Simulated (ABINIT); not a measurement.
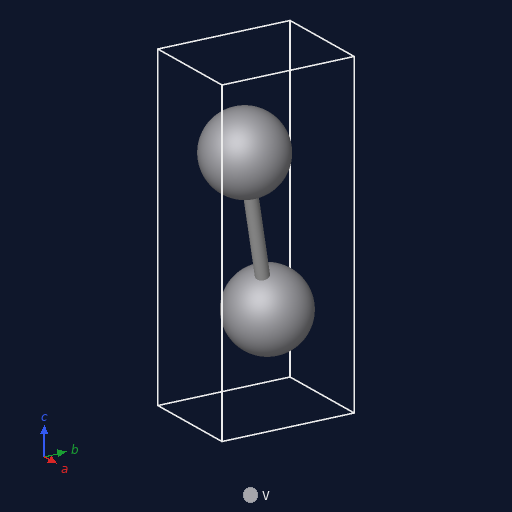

System: V, space group P6_3/mmc (No. 194). The picture shows the conventional cell.

Input of the run:
```
# Datasets: one volume each
ndtset 7
getwfk -1
scalecart1 3*0.9795861087
scalecart2 3*0.9864848297
scalecart3 3*0.9932883884
scalecart4 3*1.0000000000
scalecart5 3*1.0066227096
scalecart6 3*1.0131594038
scalecart7 3*1.0196128224

# Pseudopotentials
pp_dirpath "./"
pseudos "V.GGA_PBE-JTH.xml"

# Structure
acell 2.6042941027 2.6042941026 4.723336 Angstrom
rprim
     1.0000000000     0.0000000000     0.0000000000
    -0.5000000000     0.8660254038     0.0000000000
     0.0000000000     0.0000000000     1.0000000000
ntypat 1
znucl 23
natom 2
typat 1 1
xred
     0.3333333333     0.6666666667     0.2500000000
     0.6666666667     0.3333333333     0.7500000000

# Plane-wave basis
ecut 408.170794 eV
pawecutdg 30.0
pawxcdev 0

# k points
kptopt 1
ngkpt 12 12 6
nshiftk 1
shiftk 0.0 0.0 0.0

# Exchange and correlation
ixc -116133

# Bands and occupations
nband 18
occopt 3
tsmear 0.00183747

# Spin
nsppol 2
spinat
     0.0000000000     0.0000000000     2.0000000000
     0.0000000000     0.0000000000     2.0000000000

# SCF cycle
nstep 100
tolvrs 1.0e-9

# Output
iomode 3
prtwf 1
prtden 0
prteig 0
prtebands 0
```

Command:
```bash
abinit run.abi > log 2>&1
```

Method: plane-wave DFT, collinear spins; energies at scaled volumes of the given cell, shape and fractions fixed, counted from the fit's minimum, third-order Birch-Murnaghan fit (ABINIT 10.8.3). Level: PBEsol, collinear spin.

```json
{"setting": "k mesh", "value": "12×12×6"}
{"setting": "occupations", "value": "Fermi–Dirac"}
{"setting": "smearing width", "value": "0.05 eV"}
{"setting": "potentials", "value": "JTH PAW PBE v2.0"}
{"setting": "wave cutoff", "value": "408.2 eV"}
{"setting": "program settings", "value": "ecut fine grid 816.342 eV"}
```

What does the calculation give for the energy and pressure against volume? The volume takes the values 13.04, 13.32, 13.59, 13.87, 14.15, 14.43, 14.70 Å³/atom.

A third-order Birch–Murnaghan fit gives V0 = 13.37 Å³/atom, B0 = 186 GPa and B′ = 3.9. The energy is 4.98 meV/atom at volume 13.04 Å³/atom and 66.21 meV/atom at 14.70 Å³/atom; the lowest computed point is at volume 13.32 Å³/atom (0.13 meV/atom), in a single well. The pressure falls from 4.88 GPa at volume 13.04 Å³/atom to −14.75 GPa at 14.70 Å³/atom, and changes sign near 13.37 Å³/atom.

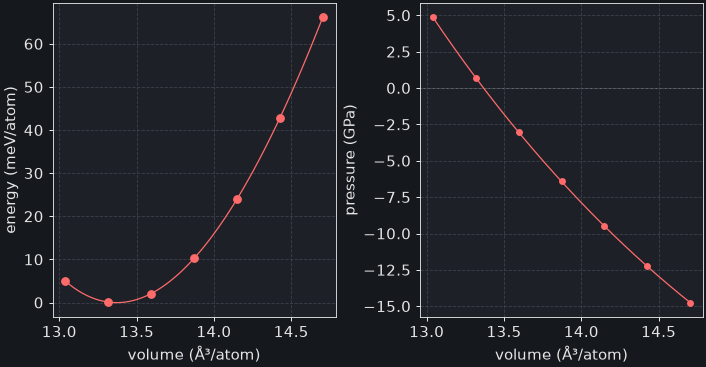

Limits of the calculation: pressures at fixed basis lie under the slope of the energies; shape and atomic fractions are frozen while scaling, which makes layered, chain and framework solids too stiff.

The PBEsol equation of state behind this (2 atoms in its input) took 7.4 min of wall time on one thread of Intel Xeon Platinum 8259CL (Skylake/Cascade Lake). The host was shared, so the time is rough.
